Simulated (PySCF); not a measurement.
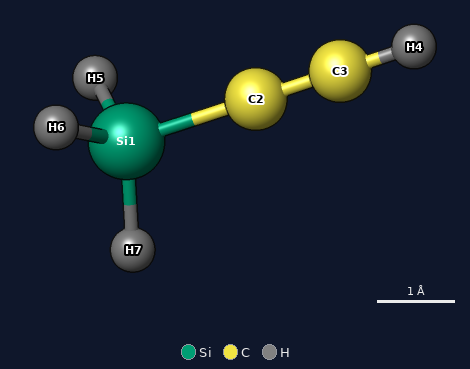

The structure (ball-and-stick view, seen at a tilt; atoms are numbered from 1 in the order of the input). Bond lengths as drawn: C–C 1.20 Å, C–H 1.05 Å, C–Si 1.85 Å and H–Si 1.46 Å.

# Run report: C2H4Si, GW calculation (part 1 of 2)

System: C2H4Si (Si(CCH)H3), SMILES [H][Si]([H])([H])C#C.
Method: EVGW (BP86)/pc-0, RKS (PySCF 2.14.0).

The geometry comes from this level: GFN2-xTB.

### Input (run.py)
```python
from pyscf import gto, dft
from pyscf.gw.evgw import EVGW

molecule = gto.M(
    atom='''
Si  -0.001310   0.003080  -1.091050
C   -0.008950   0.001360   0.757280
C    0.000000  -0.004760   1.959370
H    0.006250  -0.009300   3.011790
H    1.393830   0.007600  -1.537640
H   -0.698780   1.206490  -1.549220
H   -0.691030  -1.204480  -1.550540
''',
    basis='pc-0',
    verbose=4,
    charge=0,
    max_memory=1860,
    cart=True,
)

mf = dft.RKS(molecule, xc='bp86')
mf.kernel()

e_tot = mf.e_tot
print('E = %.10f Eh' % e_tot)

nocc = molecule.nelec[0]
orbs = list(range(max(0, nocc - 4), min(molecule.nao, nocc + 4)))
mygw = EVGW(mf)
mygw.kernel()
print('orbital   mean field (eV)   quasiparticle (eV)')
for p in orbs:
    print('%4d %12.4f %12.4f' % (p + 1, mf.mo_energy[p] * 27.211386, mygw.mo_energy[p] * 27.211386))
```

Launch command:
```bash
OMP_NUM_THREADS=1 python run.py
```

### Output
```
PySCF version 2.14.0

[INPUT] num. atoms = 7
[INPUT] num. electrons = 30
[INPUT] charge = 0
[INPUT] spin (= nelec alpha-beta = 2S) = 0
[INPUT] symmetry False subgroup None
[INPUT] Mole.unit = angstrom
[INPUT] Cartesian GTO integrals (6d 10f)
[INPUT] Symbol           X                Y                Z      unit          X                Y                Z       unit  Magmom
[INPUT]  1 Si    -0.001310000000   0.003080000000  -1.091050000000 AA   -0.002475541223   0.005820356464  -2.061785688207 Bohr   0.0
[INPUT]  2 C     -0.008950000000   0.001360000000   0.757280000000 AA   -0.016913048815   0.002570027529   1.431051799611 Bohr   0.0
[INPUT]  3 C      0.000000000000  -0.004760000000   1.959370000000 AA    0.000000000000  -0.008995096353   3.702672676689 Bohr   0.0
[INPUT]  4 H      0.006250000000  -0.009300000000   3.011790000000 AA    0.011810788279  -0.017574452958   5.691458244704 Bohr   0.0
[INPUT]  5 H      1.393830000000   0.007600000000  -1.537640000000 AA    2.633956964203   0.014361918547  -2.905718478176 Bohr   0.0
[INPUT]  6 H     -0.698780000000   1.206490000000  -1.549220000000 AA   -1.320502821324   2.279935672027  -2.927601506699 Bohr   0.0
[INPUT]  7 H     -0.691030000000  -1.204480000000  -1.550540000000 AA   -1.305857443858  -2.276137322516  -2.930095945183 Bohr   0.0

nuclear repulsion = 82.9299125301172
number of shells = 10
number of NR pGTOs = 66
number of NR cGTOs = 39
basis = pc-0
ecp = {}

******** <class 'pyscf.dft.rks.RKS'> ********
method = RKS
initial guess = minao
damping factor = 0
level_shift factor = 0
DIIS = <class 'pyscf.scf.diis.CDIIS'>
diis_start_cycle = 1
diis_space = 8
diis_damp = 0
SCF conv_tol = 1e-09
SCF conv_tol_grad = None
SCF max_cycles = 50
direct_scf = True
direct_scf_tol = 1e-13
XC library pyscf.dft.libxc version 7.0.0
    S. Lehtola, C. Steigemann, M. J.T. Oliveira, and M. A.L. Marques.,  SoftwareX 7, 1–5 (2018)
XC functionals = bp86
    A. D. Becke.,  Phys. Rev. A 38, 3098 (1988)
    J. P. Perdew.,  Phys. Rev. B 33, 8822 (1986)
radial grids:
    Treutler-Ahlrichs [JCP 102, 346 (1995); DOI:10.1063/1.469408] (M4) radial grids

becke partition: Becke, JCP 88, 2547 (1988); DOI:10.1063/1.454033
pruning grids: <function nwchem_prune>
grids dens level: 3
symmetrized grids: False
atomic radii adjust function: <function treutler_atomic_radii_adjust>
small_rho_cutoff = 0
Set gradient conv threshold to 3.16228e-05
Initial guess from minao.
tot grids = 86648
init E= -367.717453790558
  HOMO = -0.344900030979128  LUMO = -0.0881862661378706  gap/eV = 6.98554
cycle= 1 E= -367.682019403776  delta_E= 0.0354  |g|= 0.328  |ddm|= 2.94
  HOMO = -0.203797779041216  LUMO = 0.010068631972158  gap/eV = 5.81960
cycle= 2 E= -367.663037674519  delta_E= 0.019  |g|= 0.406  |ddm|= 0.902
  HOMO = -0.263759051422891  LUMO = -0.0196472624462822  gap/eV = 6.64262
cycle= 3 E= -367.700884608249  delta_E= -0.0378  |g|=  0.2  |ddm|= 0.576
  HOMO = -0.269392002121155  LUMO = -0.0236185607714807  gap/eV = 6.68784
cycle= 4 E= -367.711183418507  delta_E= -0.0103  |g|= 0.0403  |ddm|= 0.197
  HOMO = -0.266197750400359  LUMO = -0.0219007711760881  gap/eV = 6.64766
cycle= 5 E= -367.711657879677  delta_E= -0.000474  |g|= 0.00368  |ddm|= 0.0448
  HOMO = -0.26673926033487  LUMO = -0.0222821410115677  gap/eV = 6.65202
cycle= 6 E= -367.711663437063  delta_E= -5.56e-06  |g|= 0.000635  |ddm|= 0.00681
  HOMO = -0.266658142344219  LUMO = -0.0222020515302116  gap/eV = 6.65199
cycle= 7 E= -367.711663571856  delta_E= -1.35e-07  |g|= 0.000107  |ddm|= 0.00129
  HOMO = -0.266650922952309  LUMO = -0.022199920726486  gap/eV = 6.65185
cycle= 8 E= -367.711663570902  delta_E= 9.53e-10  |g|= 1.05e-05  |ddm|= 0.000179
  HOMO = -0.266650338781459  LUMO = -0.0221998445667833  gap/eV = 6.65184
```

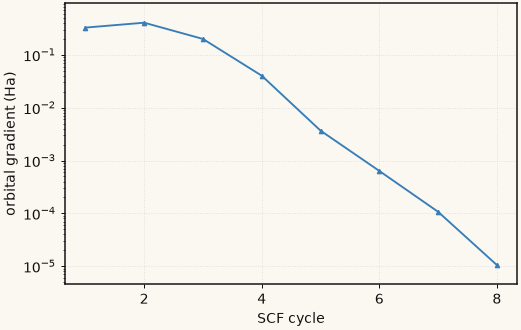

Convergence of the self-consistent field: orbital gradient against the SCF cycle. The residual falls almost steadily, with no more than small rises.

```
Extra cycle  E= -367.711663570689  delta_E= 2.13e-10  |g|= 3.04e-05  |ddm|= 3.62e-05
converged SCF energy = -367.711663570689
E = -367.7116635707 Eh
ETB for Si: l = 0, exps = 0.3355 * 2^n , n = 0..15
ETB for Si: l = 1, exps = 0.29334116656207665 * 2^n , n = 0..12
ETB for Si: l = 2, exps = 0.25648 * 2^n , n = 0..9
ETB for H: l = 0, exps = 0.27338 * 2^n , n = 0..5
ETB for C: l = 0, exps = 0.59982 * 2^n , n = 0..10
ETB for C: l = 1, exps = 0.47607560870097093 * 2^n , n = 0..7
ETB for C: l = 2, exps = 0.37786 * 2^n , n = 0..4

WARN: Even tempered Gaussians are generated as DF auxbasis for  Si H C

******** <class 'pyscf.gw.evgw.EVGW'> ********
method = EVGW
GW nocc = 15, nvir = 24
density-fitting for exchange = False
outcore for self-energy= False
broadening parameter = 5.000e-03
number of grids = 100
analytic continuation method = pade
imaginary frequency cutoff = 5.0
Pade points = 18
Pade step ratio = 0.667
QPE max iter = 100
QPE tolerance = 1.0e-06
evGW0 = False
max cycle = 30
convergence tolerance = 1.000e-07
DIIS space = 10
DISS file = None

Starting get_sigma_diag main loop with 100 frequency points.
   0    1    2    3    4    5    6    7    8    9   10   11
  12   13   14   15   16   17   18   19   20   21   22   23
  24   25   26   27   28   29   30   31   32   33   34   35
  36   37   38   39   40   41   42   43   44   45   46   47
  48   49   50   51   52   53   54   55   56   57   58   59
  60   61   62   63   64   65   66   67   68   69   70   71
  72   73   74   75   76   77   78   79   80   81   82   83
  84   85   86   87   88   89   90   91   92   93   94   95
  96   97   98   99
Finished get_sigma_diag main loop.
EVGW cycle= 1  |delta G|= 0.0179
Starting get_sigma_diag main loop with 100 frequency points.
   0    1    2    3    4    5    6    7    8    9   10   11
  12   13   14   15   16   17   18   19   20   21   22   23
  24   25   26   27   28   29   30   31   32   33   34   35
  36   37   38   39   40   41   42   43   44   45   46   47
  48   49   50   51   52   53   54   55   56   57   58   59
  60   61   62   63   64   65   66   67   68   69   70   71
  72   73   74   75   76   77   78   79   80   81   82   83
  84   85   86   87   88   89   90   91   92   93   94   95
  96   97   98   99
Finished get_sigma_diag main loop.
EVGW cycle= 2  |delta G|= 0.00247
Starting get_sigma_diag main loop with 100 frequency points.
   0    1    2    3    4    5    6    7    8    9   10   11
  12   13   14   15   16   17   18   19   20   21   22   23
  24   25   26   27   28   29   30   31   32   33   34   35
  36   37   38   39   40   41   42   43   44   45   46   47
  48   49   50   51   52   53   54   55   56   57   58   59
  60   61   62   63   64   65   66   67   68   69   70   71
  72   73   74   75   76   77   78   79   80   81   82   83
  84   85   86   87   88   89   90   91   92   93   94   95
  96   97   98   99
Finished get_sigma_diag main loop.
EVGW cycle= 3  |delta G|= 0.000183
Starting get_sigma_diag main loop with 100 frequency points.
   0    1    2    3    4    5    6    7    8    9   10   11
  12   13   14   15   16   17   18   19   20   21   22   23
  24   25   26   27   28   29   30   31   32   33   34   35
  36   37   38   39   40   41   42   43   44   45   46   47
  48   49   50   51   52   53   54   55   56   57   58   59
  60   61   62   63   64   65   66   67   68   69   70   71
  72   73   74   75   76   77   78   79   80   81   82   83
  84   85   86   87   88   89   90   91   92   93   94   95
  96   97   98   99
Finished get_sigma_diag main loop.
EVGW cycle= 4  |delta G|= 1.09e-05
Starting get_sigma_diag main loop with 100 frequency points.
   0    1    2    3    4    5    6    7    8    9   10   11
  12   13   14   15   16   17   18   19   20   21   22   23
  24   25   26   27   28   29   30   31   32   33   34   35
  36   37   38   39   40   41   42   43   44   45   46   47
  48   49   50   51   52   53   54   55   56   57   58   59
  60   61   62   63   64   65   66   67   68   69   70   71
  72   73   74   75   76   77   78   79   80   81   82   83
  84   85   86   87   88   89   90   91   92   93   94   95
  96   97   98   99
Finished get_sigma_diag main loop.
EVGW cycle= 5  |delta G|= 2.66e-05
Starting get_sigma_diag main loop with 100 frequency points.
   0    1    2    3    4    5    6    7    8    9   10   11
  12   13   14   15   16   17   18   19   20   21   22   23
  24   25   26   27   28   29   30   31   32   33   34   35
  36   37   38   39   40   41   42   43   44   45   46   47
  48   49   50   51   52   53   54   55   56   57   58   59
  60   61   62   63   64   65   66   67   68   69   70   71
  72   73   74   75   76   77   78   79   80   81   82   83
  84   85   86   87   88   89   90   91   92   93   94   95
  96   97   98   99
Finished get_sigma_diag main loop.
EVGW cycle= 6  |delta G|= 9.48e-07
Starting get_sigma_diag main loop with 100 frequency points.
   0    1    2    3    4    5    6    7    8    9   10   11
  12   13   14   15   16   17   18   19   20   21   22   23
  24   25   26   27   28   29   30   31   32   33   34   35
  36   37   38   39   40   41   42   43   44   45   46   47
  48   49   50   51   52   53   54   55   56   57   58   59
  60   61   62   63   64   65   66   67   68   69   70   71
  72   73   74   75   76   77   78   79   80   81   82   83
  84   85   86   87   88   89   90   91   92   93   94   95
  96   97   98   99
Finished get_sigma_diag main loop.
EVGW cycle= 7  |delta G|= 2.94e-06
Starting get_sigma_diag main loop with 100 frequency points.
   0    1    2    3    4    5    6    7    8    9   10   11
  12   13   14   15   16   17   18   19   20   21   22   23
  24   25   26   27   28   29   30   31   32   33   34   35
  36   37   38   39   40   41   42   43   44   45   46   47
  48   49   50   51   52   53   54   55   56   57   58   59
  60   61   62   63   64   65   66   67   68   69   70   71
  72   73   74   75   76   77   78   79   80   81   82   83
  84   85   86   87   88   89   90   91   92   93   94   95
  96   97   98   99
Finished get_sigma_diag main loop.
EVGW cycle= 8  |delta G|= 2.83e-06
Starting get_sigma_diag main loop with 100 frequency points.
   0    1    2    3    4    5    6    7    8    9   10   11
  12   13   14   15   16   17   18   19   20   21   22   23
  24   25   26   27   28   29   30   31   32   33   34   35
  36   37   38   39   40   41   42   43   44   45   46   47
  48   49   50   51   52   53   54   55   56   57   58   59
  60   61   62   63   64   65   66   67   68   69   70   71
  72   73   74   75   76   77   78   79   80   81   82   83
  84   85   86   87   88   89   90   91   92   93   94   95
  96   97   98   99
Finished get_sigma_diag main loop.
EVGW cycle= 9  |delta G|= 2.03e-06
Starting get_sigma_diag main loop with 100 frequency points.
   0    1    2    3    4    5    6    7    8    9   10   11
  12   13   14   15   16   17   18   19   20   21   22   23
  24   25   26   27   28   29   30   31   32   33   34   35
  36   37   38   39   40   41   42   43   44   45   46   47
  48   49   50   51   52   53   54   55   56   57   58   59
  60   61   62   63   64   65   66   67   68   69   70   71
  72   73   74   75   76   77   78   79   80   81   82   83
  84   85   86   87   88   89   90   91   92   93   94   95
  96   97   98   99
Finished get_sigma_diag main loop.
EVGW cycle= 10  |delta G|= 9.87e-07
Starting get_sigma_diag main loop with 100 frequency points.
   0    1    2    3    4    5    6    7    8    9   10   11
  12   13   14   15   16   17   18   19   20   21   22   23
  24   25   26   27   28   29   30   31   32   33   34   35
  36   37   38   39   40   41   42   43   44   45   46   47
  48   49   50   51   52   53   54   55   56   57   58   59
  60   61   62   63   64   65   66   67   68   69   70   71
  72   73   74   75   76   77   78   79   80   81   82   83
  84   85   86   87   88   89   90   91   92   93   94   95
  96   97   98   99
Finished get_sigma_diag main loop.
EVGW cycle= 11  |delta G|= 2.29e-07
Starting get_sigma_diag main loop with 100 frequency points.
   0    1    2    3    4    5    6    7    8    9   10   11
  12   13   14   15   16   17   18   19   20   21   22   23
  24   25   26   27   28   29   30   31   32   33   34   35
  36   37   38   39   40   41   42   43   44   45   46   47
  48   49   50   51   52   53   54   55   56   57   58   59
  60   61   62   63   64   65   66   67   68   69   70   71
  72   73   74   75   76   77   78   79   80   81   82   83
  84   85   86   87   88   89   90   91   92   93   94   95
  96   97   98   99
Finished get_sigma_diag main loop.
EVGW cycle= 12  |delta G|= 3.08e-06
Starting get_sigma_diag main loop with 100 frequency points.
   0    1    2    3    4    5    6    7    8    9   10   11
  12   13   14   15   16   17   18   19   20   21   22   23
  24   25   26   27   28   29   30   31   32   33   34   35
  36   37   38   39   40   41   42   43   44   45   46   47
  48   49   50   51   52   53   54   55   56   57   58   59
  60   61   62   63   64   65   66   67   68   69   70   71
  72   73   74   75   76   77   78   79   80   81   82   83
  84   85   86   87   88   89   90   91   92   93   94   95
  96   97   98   99
Finished get_sigma_diag main loop.
EVGW cycle= 13  |delta G|= 6.94e-07
```

Timing: the PySCF run behind this (7 atoms in its input) took 56 s (wall time) on one thread of Arm Neoverse V2. The host was shared with other jobs, which can slow a run.
